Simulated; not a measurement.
# K vacancy in KBr: how the atoms around it move

A K vacancy in KBr, a crystal with space group Fm3̄m: charge state −1, in a supercell of 53 atoms. The atoms were relaxed with PBEsol.

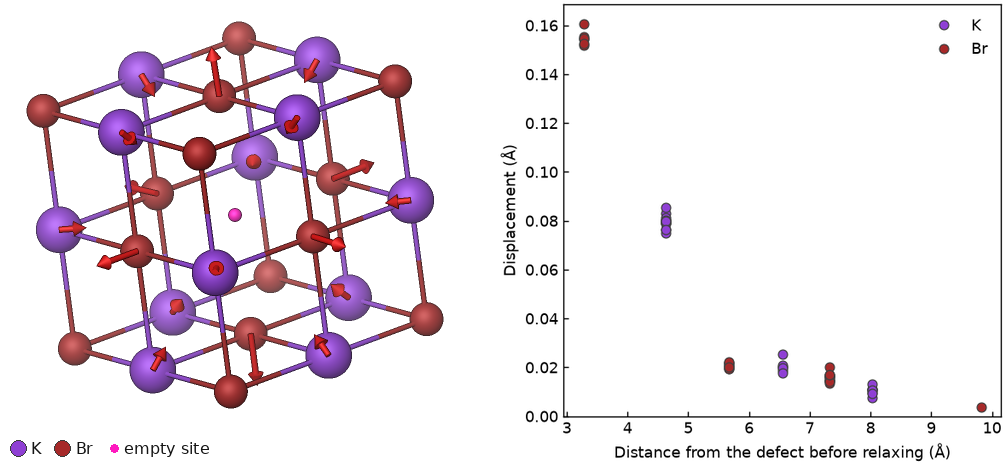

Left: the surroundings of the defect before relaxing, with arrows 9 times as long as the displacements. Right: how far each atom moves.

The nearest neighbours of the empty site are six Br. Their distance from it grows from 3.27 to 3.43 Å on average. The largest displacement is 0.16 Å; beyond 6.9 Å, half the shortest distance between a defect and its periodic image, no atom moves by more than 0.03 Å.

The run (relaxation of atoms, PBEsol, K26Br27, 53 atoms, charge -1, k-mesh 1×1×1, cutoff 420 eV) took 40 s on 8 threads of Arm Neoverse V2, shared host.
